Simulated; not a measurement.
CHBOS: single-point calculation

The run: single-point calculation of CHBOS. Method and program: RKS wB97M-V/def2-TZVPP.

The geometry comes from this level: PBE0-D4/def2-TZVP.

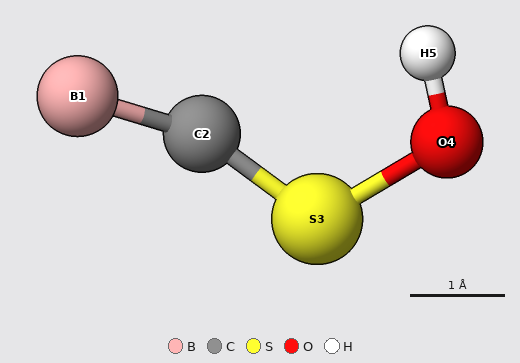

Fig. 1: The input geometry (ball-and-stick view, seen at a tilt; atoms are numbered from 1 in the order of the input).

The input:
```yaml
crystal:
  periodic: [false, false, false]
  atoms:
    - {symbol: B, position_ang: [0.770364, -1.673029, 1.454746]}
    - {symbol: C, position_ang: [-0.104680, -0.673713, 0.785431]}
    - {symbol: S, position_ang: [-0.849182, -0.252180, -0.488466]}
    - {symbol: O, position_ang: [-0.279363, 1.139492, -1.144467]}
    - {symbol: H, position_ang: [0.462860, 1.459428, -0.607245]}
basis:
  gaussian: {orbitals: def2-TZVPP}
hamiltonian: {xc: {name: wB97M-V}}
```

Command:
```bash
dft run in.yaml --threads 2 --pin off --events-out ev --progress --plain --max-ram 4352MiB
```

The program's output:
```
Functional definition: wB97M-V
  name "wB97M-V"
  cite "Mardirossian & Head-Gordon, J. Chem. Phys. 144, 214110 (2016) doi:10.1063/1.4952647"
  cite "Becke, J. Chem. Phys. 107, 8554 (1997) doi:10.1063/1.475007"
  cite "Vydrov & Van Voorhis, J. Chem. Phys. 133, 244103 (2010) doi:10.1063/1.3521275"
  # Of w^i u^j: cxij and so on, Table III.
  parameter omega = 0.3/bohr
  parameter cx = 0.15
  parameter cx01 = 1.007
  parameter cx10 = 0.259
  parameter css00 = 0.443
  parameter css04 = -1.437
  parameter css10 = -4.535
  parameter css20 = -3.390
  parameter css43 = 4.278
  parameter cos00 = 1.000
  parameter cos10 = 1.358
  parameter cos20 = 2.924
  parameter cos21 = -8.812
  parameter cos60 = -1.390
  parameter cos61 = 9.142
  parameter b = 6.0
  parameter c = 0.01
  gx(w, u) = 1 - cx + cx01*u + cx10*w
  gss(w, u) = css00 + css04*u^4 + css10*w + css20*w^2 + css43*w^4*u^3
  gos(w, u) = cos00 + cos10*w + (cos20 + cos21*u)*w^2 + (cos60 + cos61*u)*w^6
  exchange = spin_sum(e_x_unif_sr(omega)*gx(b97_w, b97_u_x)) + cx*exact_x_sr(omega) + exact_x_lr(omega)
  correlation = spin_sum(e_c_pw_mod_same_spin*gss(b97_w, b97_u_same))
      + integral(e_c_pw_mod_opposite_spin*gos(b97_w_opposite, b97_u_opposite)) + vv10(b, c)
850 factors; their error is unknown
178 factors; integrals over basis functions are off by at most 1.5e-5 eV
mean field evaluation 1: about -14601.4685 eV, gradient 5.1e1 eV
mean field evaluation 2: about -14601.0354 eV, gradient 5.3e1 eV
mean field evaluation 4: about -14606.5204 eV, gradient 2.1e0 eV
mean field evaluation 8: about -14606.5399 eV, gradient 1.6e-1 eV
mean field evaluation 16: about -14606.5463 eV, gradient 1.1e-3 eV
mean field -14606.54632387 eV, -536.7806767296 hartree, gradient 6.2e-5 eV, S^2 0.000000; 0 other end points of the search recorded, 0 dependent functions left out
reference -14606.54636301 eV, -536.7806781679 hartree; 18, 18 occupied and 131, 131 virtual orbitals, 850 factors
Total energy: -14606.54636301 eV, -536.7806781679 hartree
```

Results in brief:

```csv
quantity,value
outcome,converged
total energy,−14606.5464 eV
SCF solution under orbital rotations,stable
hardware,"2 threads of Arm Neoverse V2, 23 GiB of memory available, shared host"
wall time,4.8 s (CPU time 9.2 s)
peak memory,0.33 GiB
```
